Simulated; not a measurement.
# Angle-resolved view of monolayer H-MoSe2, part 3 of 5

How far below the vacuum do the levels of monolayer H-MoSe2 lie, and where along the normal do they sit?

From the literature, measured:
- Band energy, valence band maximum at K minus that at Gamma: 0.44 eV (micro-ARPES; exfoliated monolayer, graphene cap, graphite support; 110 K; Monolayer on graphite with graphene cap; analyzer energy resolution about 50 meV). “Determination of band offsets, hybridization, and exciton binding in 2D semiconductor heterostructures”, 2017, pmc:5298850.
- Spin–orbit splitting, valence band splitting at K: 180 meV (ARPES (earlier work); monolayer MoSe2; rounded literature value quoted for comparison). Quoted in “Electronic Structure, Surface Doping, and Optical Response in Epitaxial WSe2 Thin Films”, 2016, arxiv:1603.06308.
- Band energy, conduction band Q point against Fermi level: 0.86 eV (scanning tunneling spectroscopy; MBE-grown single layer on graphite; 77 K; sample bias relative to Fermi level; depends on doping and substrate alignment; compare only differences between critical points). “Probing critical point energies of transition metal dichalcogenides: surprising indirect gap of single layer SL-WSe2”, 2014, arxiv:1412.8487.

DFT, PBE, plane-wave PAW, default files, scalar-relativistic (the session's first sound run).

So far, gap on the k-mesh (eV): step 2 (the crystal that the slab is cut from) 0.888.

### 4. Layer-resolved bands, DOS and potential

The main run: bands along the zone's path, the projected DOS and the planar potential.

input.yaml reads:

```yaml
crystal:
  lattice:
    - [3.2880000002, 0.0, 0.0]
    - [-1.6440000001, 2.8474915278, 0.0]
    - [0.0, 0.0, 18.225]
  atoms:
    - { symbol: Se, position: [0.6666666667, 0.3333333333, 0.5918096258] }
    - { symbol: Mo, position: [0.3333333333, 0.6666666667, 0.5] }
    - { symbol: Se, position: [0.6666666667, 0.3333333333, 0.4081903742] }
kpoints:
  mp_grid: { grid: [12, 12, 1] }
scf:
  occupations: { method: fermi_dirac, width: 0.02 }
  n_extra_bands: 8
hamiltonian:
  xc: pbe
  pseudopotentials: { kind: paw }
output:
  forces: true
  write_potential: true
  volumetric_format: []
  efg: { contact_densities: true }
  dos:
    projected: true
    de: 0.05
    e_range: [-30, 12]
    method: { smearing: { sigma: 0.12, scheme: gaussian } }
  eigenstates:
    kpoints:
      - [0.33333333, 0.33333333, 0.0]
      - [0.31666667, 0.31666667, 0.0]
      - [0.3, 0.3, 0.0]
      - [0.28333333, 0.28333333, 0.0]
      - [0.26666667, 0.26666667, 0.0]
      - [0.25, 0.25, 0.0]
      # [... 40 more points ...]
      - [0.36666667, 0.26666667, 0.0]
      - [0.35, 0.3, 0.0]
    e_range: [-8.0, 6.0]
    unfold:
      supercell_matrix: [[1, 0, 0], [0, 1, 0], [0, 0, 1]]
      layers:
        axis: 3
        edges: [0.192044, 0.433642, 0.455761, 0.544239, 0.566358, 0.807956]
```

The run is started by

```console
$ dft run input.yaml --threads 2 --pin off --max-ram 4096MiB --backend cpu --events-out ev --progress --plain --runs-dir out
```

Numbers of over 12 decimals in the logs are rounded to 6 here.

Log:

```text
[...]
Crystal: 3 atoms, lattice volume = 170.633 Å³
Basis set: ecut = 420 eV, 3397 PW (Γ), exchange–correlation on 48×48×250 points (8 copies of the dense FFT grid, shifted against one another)
Bands: 31, of which v1, the nominal top of the filled ones, is band 23 counted from 1 (22 counted from 0)
Symmetry: 12 space group operations
[...]
k-points: 19 of 144 (time reversal used)
[...]
SCF iter   1: F=—  HF=-15896.211713 eV  |F-HF|=—  |Δ(HF+E_count)|=         —  Δρ=2.96e-3  dr2=4.96e-3  ethr=1.77e-3  ⟨swp⟩=9.3  Hψ=2891  notcnv=0
[...]
SCF iter   8: F=-15896.218422 eV  HF=-15896.218422 eV  |F-HF|=1.52e-8  |Δ(HF+E_count)|=   2.99e-8  Δρ=1.56e-6  dr2=3.85e-9  ethr=2.17e-10  ⟨swp⟩=12.1  Hψ=3800  notcnv=0
SCF 1 converged in 8 iterations: F = -15896.218422 eV  dr2 = 3.85e-9
[...]
WARN: The output density's exchange-correlation potential varies sharply where the density is thin. Do not read a vacuum level from v_tot or v_xc, or from such a field of the output density. On a cell that repeats whose density bears no net charge and no dipole along the vacuum's axis use v_es (v_loc + v_h of the components); under efield.dipole_correction with no amplitude use v_es + v_field, which holds any externa [...]
SCF converged after 8 iterations
Free energy (F): -15896.218422 eV
[...]
Internal energy: -15896.218422 eV  (E = F + TS)
E sigma→0 (E₀):  -15896.218422 eV
Fermi energy:    1.636112 eV
[...]
--- Forces (eV/Å), atoms counted from 1 ---
  atom   1  Se     0.00000000     0.00000000     0.11228414
  atom   2  Mo     0.00000000    -0.00000000     0.00000000
  atom   3  Se     0.00000000     0.00000000    -0.11228414
  max |Σ_I F_I| component: 4.05e-17 eV/Å
[...]
atom   1  Se V_zz =   -10.532221   η = 0.0000   by run symmetry: allowed
            electrostatic potential = -4702.283344 V   contact ρ = 262887.485501 e/Å³
  atom   2  Mo V_zz =    -6.492913   η = 0.0000   by run symmetry: allowed
            electrostatic potential = -6340.783695 V   contact ρ = 595249.009386 e/Å³
  atom   3  Se V_zz =   -10.532221   η = 0.0000   by run symmetry: allowed
            electrostatic potential = -4702.283344 V   contact ρ = 262887.485501 e/Å³
--- Band table (eV; the first three rows and the last of 19) ---
  k-point 0: bands = [... 19 lower, -1.0536, -0.2451, -0.2451, 0.5263, 3.7770, 3.7770, 4.0071, 4.0071, ... 4 higher]
  k-point 1: bands = [... 19 lower, -1.1419, -0.4037, -0.1227, 0.5027, 3.4979, 3.5703, 3.8601, 3.9214, ... 4 higher]
  k-point 2: bands = [... 19 lower, -0.8706, -0.7802, -0.1699, 0.3585, 2.9311, 3.2221, 3.5142, 4.2435, ... 4 higher]
  k-point 18: bands = [... 19 lower, -2.5382, -2.1196, -1.3051, 0.8687, 2.4059, 3.4176, 3.9832, 5.3186, ... 4 higher]
```

Elapsed: 14 s, on 2 threads of Arm Neoverse V2, shared host; peak memory 0.51 GiB; 28 s of CPU time.

This step gave:

* free energy: -15896.2184 eV
* Fermi energy: 1.636 eV
* gap on the k-mesh: 1.537 eV
* share of occupied states in no projected shell: 0.0093 of the occupied states in the window
* ionisation potential, upper face: 5.285 eV
* ionisation potential, lower face: 5.285 eV

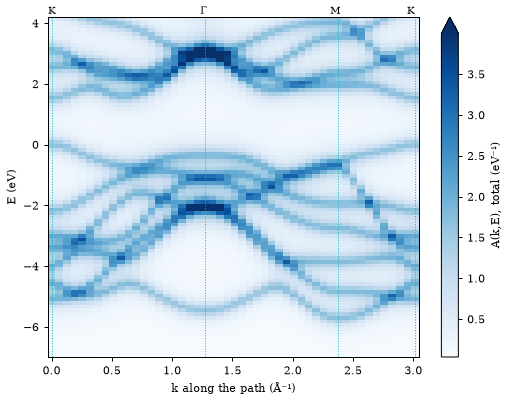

A(k,E), total over k along the path and E. Zero: valence-band maximum.

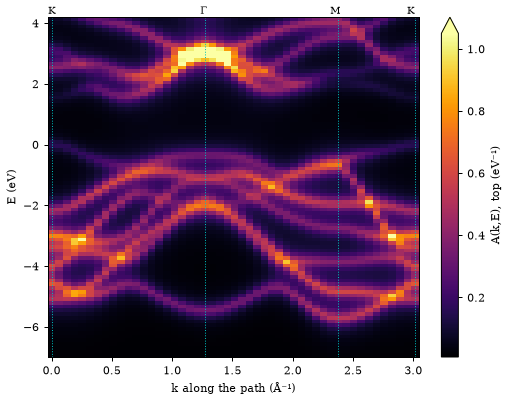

A(k,E), top over k along the path and E. Zero: valence-band maximum.

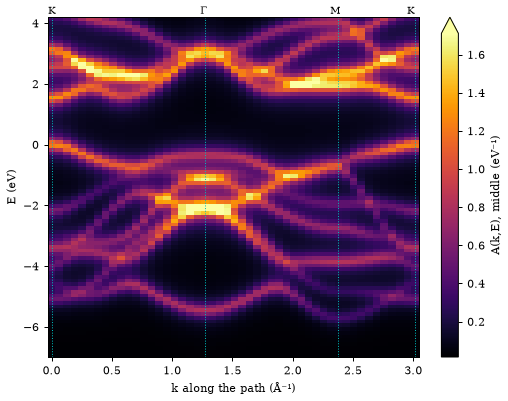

A(k,E), middle over k along the path and E. Zero: valence-band maximum.

Peaks of A(k,E) at the labelled points: for each region the eleven nearest the zero at most, each over 6 % of that point's highest, and the highest may be left out; weight and spread sum the levels within three half widths or 0.3 eV, so near peaks share levels. Peaks of the spectral function, the first 40 of 73 rows:

| point | weight on | E (eV) | A (1/eV) | weight near the peak | rms spread of levels (eV) |
| --- | --- | --- | --- | --- | --- |
| K | total | -5.07 | 1.91 | 2 | 0.257 |
| K | total | -4.57 | 2.072 | 3 | 0.437 |
| K | total | -4.01 | 2.073 | 2 | 0.278 |
| K | total | -3.39 | 2.169 | 2 | 0.209 |
| K | total | -3.01 | 2.098 | 2 | 0.209 |
| K | total | -2.17 | 1.785 | 1 | 0 |
| K | total | 0.01 | 1.672 | 1 | 0 |
| K | total | 1.55 | 1.726 | 1 | 0 |
| K | total | 2.55 | 1.869 | 2 | 0.283 |
| K | total | 3.11 | 1.851 | 2 | 0.283 |
| K | top | -5.07 | 0.506 | 0.587 | 0.255 |
| K | top | -4.57 | 0.661 | 0.884 | 0.422 |
| K | top | -4.01 | 0.613 | 0.63 | 0.277 |
| K | top | -3.39 | 0.568 | 0.634 | 0.201 |
| K | top | -2.99 | 0.766 | 0.634 | 0.201 |
| K | top | -2.17 | 0.471 | 0.258 | 0 |
| K | top | 0.01 | 0.157 | 0.089 | 0 |
| K | top | 1.55 | 0.096 | 0.044 | 0 |
| K | top | 2.55 | 0.398 | 0.343 | 0.265 |
| K | top | 3.11 | 0.229 | 0.343 | 0.265 |
| K | middle | -5.07 | 0.507 | 0.407 | 0.237 |
| K | middle | -4.57 | 0.332 | 0.642 | 0.478 |
| K | middle | -4.01 | 0.501 | 0.36 | 0.264 |
| K | middle | -3.41 | 0.813 | 0.748 | 0.321 |
| K | middle | -2.17 | 0.59 | 0.339 | 0 |
| K | middle | 0.01 | 1.272 | 0.774 | 0 |
| K | middle | 1.55 | 1.302 | 0.772 | 0 |
| K | middle | 2.55 | 0.96 | 1.174 | 0.278 |
| K | middle | 3.11 | 1.234 | 1.174 | 0.278 |
| Γ | total | -5.47 | 1.619 | 1 | 0 |
| Γ | total | -2.07 | 4.279 | 3 | 0.087 |
| Γ | total | -1.11 | 3.523 | 2 | 0 |
| Γ | total | -0.35 | 1.892 | 1 | 0 |
| Γ | total | 3.05 | 4.861 | 4 | 0.115 |
| Γ | top | -5.47 | 0.334 | 0.207 | 0 |
| Γ | top | -1.95 | 0.739 | 0.524 | 0.09 |
| Γ | top | -1.11 | 0.558 | 0.309 | 0 |
| Γ | top | -0.35 | 0.338 | 0.179 | 0 |
| Γ | top | 3.09 | 1.474 | 1.204 | 0.115 |
| Γ | middle | -5.47 | 0.808 | 0.5 | 0 |

The DOS has structure finer than the step of the table below, so its rows give means over 2 eV, whole bins alone (the curve runs from -16.0 to 6.09 eV). Peaks (eV: height): total -12.4: 4.65, -3.7: 5.36, 1.9: 4.64, 2.3: 5.88; Se 4p -4.8: 2.72, -3.7: 3.31, -3.1: 2.74, -1.4: 2.67; Mo 4d -0.7: 1.97, 1.9: 3.20, 2.3: 3.67, 4.0: 1.73; Se 4s -12.4: 3.98; Mo 5s -13.9: 0.197, -13.6: 0.212, -3.7: 0.225, 5.8: 0.385.

* holds the states left over by the projection beside any projected weight of its own. The DOS by E, zero at the valence-band maximum; means over each step; values in states/eV/cell:

| E (eV) | total | Se 4p | Mo 4d | Se 4s | Mo 5s | Mo 5p* |
| --- | --- | --- | --- | --- | --- | --- |
| -14 | 0.544 | 0.0169 | 0.0119 | 0.410 | 0.101 | 0.00370 |
| -12 | 1.46 | 0.0327 | 0.143 | 1.24 | 0.0320 | 0.00914 |
| -10 | 0 | 0 | 0 | 0 | 0 | 0 |
| -8 | 0 | 0 | 0 | 0 | 0 | 0 |
| -6 | 0.564 | 0.369 | 0.137 | 0.0141 | 0.0367 | 0.00793 |
| -4 | 2.53 | 1.63 | 0.709 | 0.0927 | 0.0655 | 0.0401 |
| -2 | 2.70 | 1.66 | 0.944 | 0.0445 | 0.0121 | 0.0430 |
| 0 | 1.20 | 0.468 | 0.690 | 0.00973 | 0.00925 | 0.0221 |
| 2 | 2.67 | 0.894 | 1.62 | 0.0482 | 0.0290 | 0.0825 |
| 4 | 1.39 | 0.634 | 0.599 | 0.0475 | 0.00538 | 0.101 |

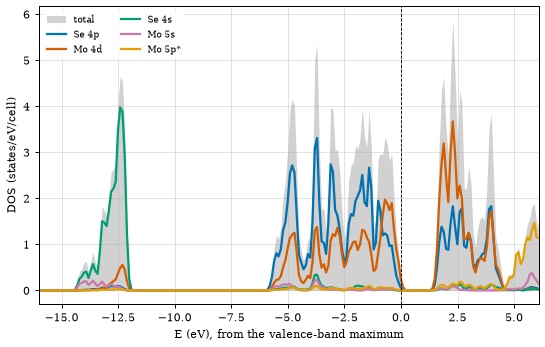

DOS against E.

Sums over each group's atoms; a table of it gives point samples, which can step over narrow peaks. DOS of the group against E, zero at the valence-band maximum; values in states/eV:

| E (eV) | layer 2: Mo 4d | layer 1: Se 4p | layer 3: Se 4p | layer 1: Se 4s | layer 3: Se 4s | layer 2: Mo 5s |
| --- | --- | --- | --- | --- | --- | --- |
| -14 | 0.00431 | 0.00650 | 0.00650 | 0.187 | 0.187 | 0.188 |
| -12 | 0.0861 | 0.00243 | 0.00243 | 0.270 | 0.270 | 0.00118 |
| -10 | 0 | 0 | 0 | 0 | 0 | 0 |
| -8 | 0 | 0 | 0 | 0 | 0 | 0 |
| -6 | 0.00119 | 0.00260 | 0.00260 | 7.4e-5 | 7.4e-5 | 6.5e-4 |
| -4 | 0.406 | 0.507 | 0.507 | 0.0420 | 0.0420 | 0.0502 |
| -2 | 0.976 | 0.963 | 0.963 | 0.0443 | 0.0443 | 0.00484 |
| 0 | 0.290 | 0.0418 | 0.0418 | 1.9e-4 | 1.9e-4 | 0.00302 |
| 2 | 2.37 | 0.493 | 0.493 | 0.0136 | 0.0136 | 0.0330 |
| 4 | 1.40 | 0.735 | 0.735 | 0.0536 | 0.0536 | 0 |
| 6 | 0.0293 | 0.0236 | 0.0236 | 0.0128 | 0.0128 | 0.213 |

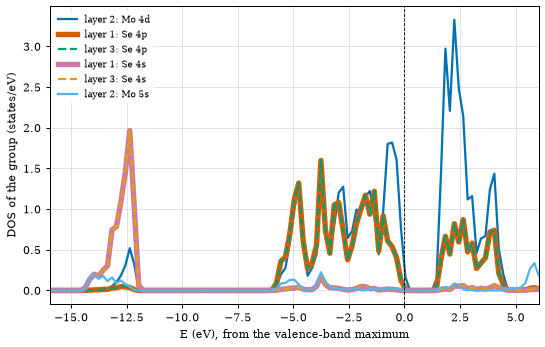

DOS of the group against E.

This run's widths, added to any smearing of the DOS itself: Gaussian 0.1 eV, Lorentzian 0.2 eV. The intensity by binding energy, zero at the valence-band maximum; values in % of the maximum within 13 eV:

| binding energy (eV) | 60 eV | 600 eV | 1486.7 eV | 5414.7 eV |
| --- | --- | --- | --- | --- |
| 0 | 24.6 | 23.0 | 13.6 | 4.06 |
| 2 | 77.6 | 85.3 | 60.1 | 25.0 |
| 4 | 46.1 | 52.5 | 38.9 | 18.2 |
| 6 | 4.13 | 4.79 | 3.58 | 1.67 |
| 8 | 0.722 | 0.788 | 0.612 | 0.359 |
| 10 | 0.765 | 0.795 | 0.719 | 0.609 |
| 12 | 27.0 | 26.8 | 26.5 | 26.2 |
| 14 | 11.3 | 11.7 | 12.5 | 13.3 |
| 16 | - | - | - | - |

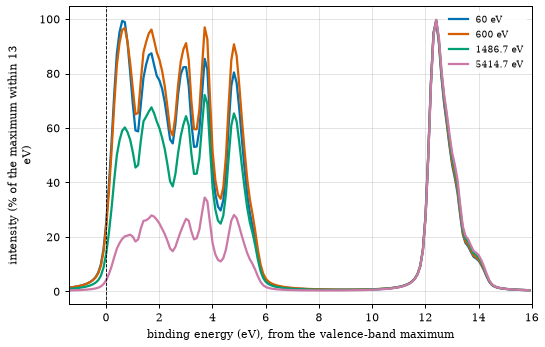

Intensity against binding energy.

Maxima picked by a test of local sharpness, so broad peaks and shoulders can be missing; peaks within 0.45 eV of a curve's cut are left out. Valence peaks, by row:

| photon energy (eV) | binding energy (eV) | height (% of the maximum within 13 eV) | main shell | its share (%) |
| --- | --- | --- | --- | --- |
| 60 | 12.38 | 99.88 | Se 4s | 79.02 |
| 60 | 4.783 | 80.42 | Mo 4d | 63.42 |
| 60 | 3.733 | 87.06 | Mo 4d | 58.56 |
| 60 | 2.983 | 82.91 | Mo 4d | 67.34 |
| 60 | 1.683 | 88 | Mo 4d | 67.65 |
| 60 | 0.6325 | 100 | Mo 4d | 84.46 |
| 600 | 12.38 | 100 | Se 4s | 81.44 |
| 600 | 4.833 | 90.79 | Se 4p | 49.89 |
| 600 | 3.733 | 98.89 | Se 4p | 49.14 |
| 600 | 2.983 | 91.23 | Mo 4d | 51.98 |
| 600 | 1.683 | 96.52 | Mo 4d | 52.38 |
| 600 | 0.6825 | 97.35 | Mo 4d | 73.02 |
| 1487 | 12.38 | 100 | Se 4s | 89.71 |
| 1487 | 4.833 | 65.45 | Se 4p | 62.11 |
| 1487 | 3.733 | 73.6 | Se 4p | 59.26 |
| 1487 | 3.033 | 64.67 | Se 4p | 60.48 |
| 1487 | 1.683 | 67.67 | Se 4p | 58.25 |
| 1487 | 0.6825 | 60.35 | Mo 4d | 60.59 |
| 5415 | 12.38 | 100 | Se 4s | 97.22 |
| 5415 | 4.833 | 28.14 | Se 4p | 74.28 |
| 5415 | 3.733 | 35.23 | Se 4p | 63.65 |
| 5415 | 3.033 | 26.99 | Se 4p | 74.5 |
| 5415 | 1.733 | 28.02 | Se 4p | 72.94 |
| 5415 | 0.9325 | 20.86 | Se 4p | 71.08 |

From the valence-band maximum. Planar mean, electrostatic potential against z:

| z (Å) | planar mean, electrostatic potential (eV) |
| --- | --- |
| 0 | 5.29 |
| 1 | 5.29 |
| 2 | 5.29 |
| 3 | 5.29 |
| 4 | 5.28 |
| 5 | 5.25 |
| 6 | 4.54 |
| 7 | -3.55 |
| 8 | -5.19 |
| 9 | -16.4 |
| 10 | -5.55 |
| 11 | -4.30 |
| 12 | 3.81 |
| 13 | 5.21 |
| 14 | 5.28 |
| 15 | 5.29 |
| 16 | 5.29 |
| 17 | 5.29 |
| 18 | 5.29 |

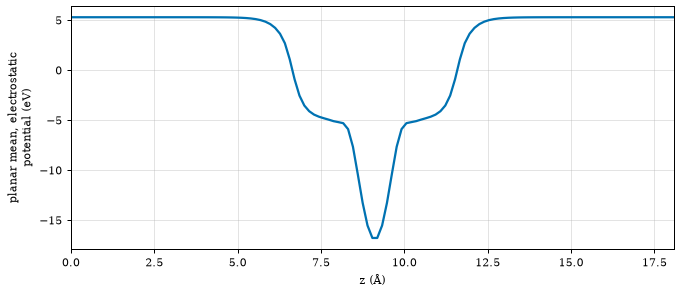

Planar mean, electrostatic potential, plotted against z.

The intensity has structure finer than the step of the table below, so its rows give means over 2 eV, whole bins alone (the curve runs from -16.0 to 1.39 eV). Peaks (eV: height): Se K-beta valence -2.7: 100.0; Se K-beta valence, E along x -2.8: 94.3; Se K-beta valence, E along y -2.8: 94.3; Se K-beta valence, E along z -2.0: 114; Se L3-N1 -12.6: 99.7.

Shapes are the site's partial DOS without matrix elements, which overweights lines from ligand s bands. Table of intensity by emission energy less the core level's binding energy, zero at the valence-band maximum; means over each step; values in % of the unpolarised maximum:

| emission energy less the core level's binding energy (eV) | Se K-beta valence | Se K-beta valence, E along x | Se K-beta valence, E along y | Se K-beta valence, E along z | Se L3-N1 | Mo L-beta2 |
| --- | --- | --- | --- | --- | --- | --- |
| -14 | 3.54 | 3.65 | 3.65 | 3.32 | 36.1 | 6.23 |
| -12 | 4.92 | 5.03 | 5.03 | 4.70 | 62.5 | 11.7 |
| -10 | 6.37 | 6.42 | 6.42 | 6.27 | 6.49 | 5.62 |
| -8 | 13.5 | 13.9 | 13.9 | 12.7 | 2.04 | 8.55 |
| -6 | 44.7 | 47.0 | 47.0 | 40.0 | 2.25 | 30.7 |
| -4 | 90.7 | 87.6 | 87.6 | 96.9 | 5.43 | 73.6 |
| -2 | 95.7 | 88.4 | 88.4 | 110 | 3.59 | 97.2 |
| 0 | 49.0 | 45.2 | 45.2 | 56.6 | 1.23 | 65.4 |

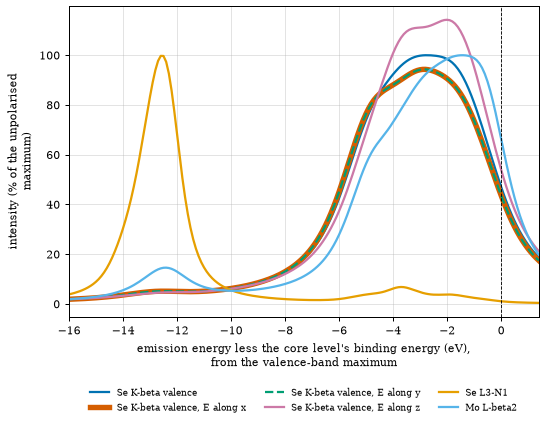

Intensity, plotted against emission energy less the core level's binding energy.

Sums over each group's atoms; left-over states aren't shared out by site. Site centres, by row:

| group | element | shell | occupied states | centre of occupied part (eV) | centre up to the window's top (eV) |
| --- | --- | --- | --- | --- | --- |
| layer 1 | Se | 4s | 1.808 | -11.88 | -11.04 |
| layer 1 | Se | 4p | 4.172 | -3.027 | -1.415 |
| layer 2 | Mo | 5s | 0.5133 | -8.869 | -4.3 |
| layer 2 | Mo | 4d | 5.27 | -2.966 | -0.3901 |
| layer 3 | Se | 4s | 1.808 | -11.88 | -11.04 |
| layer 3 | Se | 4p | 4.172 | -3.027 | -1.415 |

The broadened DOS, unweighted empty DOS has structure finer than the step of the table below, so its rows give means over 0.5 eV, whole bins alone (the curve runs from -0.958 to 5.44 eV). Peaks (eV: height): 2.34: 4.34, 3.94: 2.45.

Table of broadened DOS, unweighted empty DOS by E, zero at the valence-band maximum; means over each step:

| E (eV) | broadened DOS, unweighted empty DOS (states/eV/cell) |
| --- | --- |
| 0.5 | 7.5e-5 |
| 1.0 | 0.0521 |
| 1.5 | 1.40 |
| 2.0 | 3.83 |
| 2.5 | 3.94 |
| 3.0 | 2.32 |
| 3.5 | 1.73 |
| 4.0 | 2.15 |
| 4.5 | 0.668 |
| 5.0 | 0.558 |

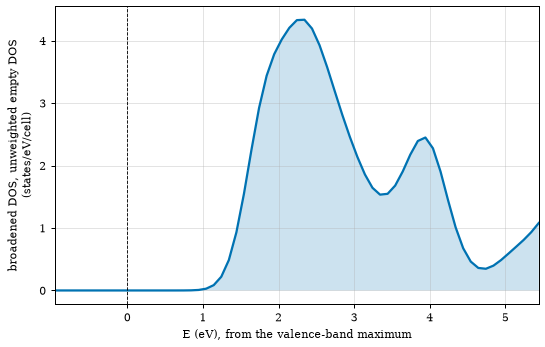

Broadened DOS, unweighted empty DOS against E.

Recipe: projected DOS times atomic cross section and asymmetry factor (linear light, 54.7° from the polarisation), occupied states only, Fermi edge at 20 K, a Lorentzian width of 0.2 eV growing by 0 eV per eV of binding energy, and a resolution of 0.1 eV. Each atom is damped by exp[−depth/(λ cos θ)], θ = 60° from the normal, λ from the universal curve. Curves are cut 10 eV under the photon energy, above any shell that the free atom's threshold puts out of reach, or at the lower edge of the window: 16 eV at 60 eV, 16 eV at 600 eV, 16 eV at 1486.7 eV and 16 eV at 5414.7 eV. A star in tables and legends marks shells that hold the states left over by the projection (0.9 % of the filled ones), a stand-in for orbitals that the files don't project on. Matrix elements of the solid and inelastic losses aren't modelled, nor non-dipole terms, which matter above 3 keV.

Share of each shell in the spectrum's area (%), by photon energy:

| shell | 60 eV | 600 eV | 1486.7 eV | 5414.7 eV |
| --- | --- | --- | --- | --- |
| Se 4s | 19.8 | 19.1 | 27.6 | 51.6 |
| Se 4p | 22.3 | 34.6 | 40.7 | 36.1 |
| Mo 5s | 0.5 | 0.5 | 0.8 | 1.6 |
| Mo 4d | 57.3 | 45.7 | 30.8 | 10.5 |

Regions along c: top from 10.3 to 14.7 Å, middle from 8.3 to 9.9 Å.

States with weight above 0.08 nearest the zero at K of the zone, within the window kept, -5.7 to 4.2 eV (levels that the program groups as degenerate share a row):

| E (eV) | weight, total | weight, top | weight, middle |
| --- | --- | --- | --- |
| -5.08 | 1.00 | 0.26 | 0.28 |
| -4.57 | 1.00 | 0.33 | 0.12 |
| -4.01 | 1.00 | 0.30 | 0.23 |
| -3.41 | 1.00 | 0.23 | 0.46 |
| -2.99 | 1.00 | 0.40 | 0.06 |
| -2.17 | 1.00 | 0.26 | 0.34 |
| 0.00 | 1.00 | 0.09 | 0.77 |
| 1.54 | 1.00 | 0.04 | 0.77 |
| 2.55 | 1.00 | 0.23 | 0.48 |
| 3.12 | 1.00 | 0.11 | 0.69 |

States with weight above 0.08 nearest the zero at Γ of the zone, within the window kept, -5.7 to 4.2 eV (levels that the program groups as degenerate share a row):

| E (eV) | weight, total | weight, top | weight, middle |
| --- | --- | --- | --- |
| -5.46 | 1.00 | 0.21 | 0.50 |
| -2.11 | 2.00 | 0.20 | 1.36 |
| -1.92 | 1.00 | 0.32 | 0.15 |
| -1.11 | 2.00 | 0.31 | 1.00 |
| -0.34 | 1.00 | 0.18 | 0.45 |
| 2.91 | 2.00 | 0.56 | 0.62 |
| 3.14 | 2.00 | 0.64 | 0.59 |

States with weight above 0.08 nearest the zero at M of the zone, within the window kept, -5.7 to 4.2 eV (levels that the program groups as degenerate share a row):

| E (eV) | weight, total | weight, top | weight, middle |
| --- | --- | --- | --- |
| -4.83 | 1.00 | 0.35 | 0.14 |
| -3.85 | 1.00 | 0.21 | 0.49 |
| -2.75 | 1.00 | 0.20 | 0.40 |
| -1.95 | 1.00 | 0.30 | 0.26 |
| -0.73 | 1.00 | 0.15 | 0.55 |
| -0.62 | 1.00 | 0.34 | 0.17 |
| 1.95 | 1.00 | 0.04 | 0.89 |
| 2.35 | 1.00 | 0.08 | 0.73 |
| 3.56 | 1.00 | 0.19 | 0.45 |
| 4.06 | 1.00 | 0.26 | 0.43 |

The largest force component on a free atom is 0.112 eV/Å. The relaxation held a dispersion term that this run leaves out, so the two needn't agree; the term doesn't enter the levels.

(Continued in part 4 of 5.)

[Logs are printed without paths, hosts, clocks, repeated set-up lines and the standing remarks that a program may print on its own settings, such as how far it seeks lower states.]

[Hosts, paths, dates, database ids (printed as entryN), source tags and the programs' standing remarks are cut or masked in the printed files.]

[Maps of the electrostatic potential energy from the program leave out the sawtooth potential of an applied field or a dipole correction, so their vacuum need not be flat; work functions include it.]
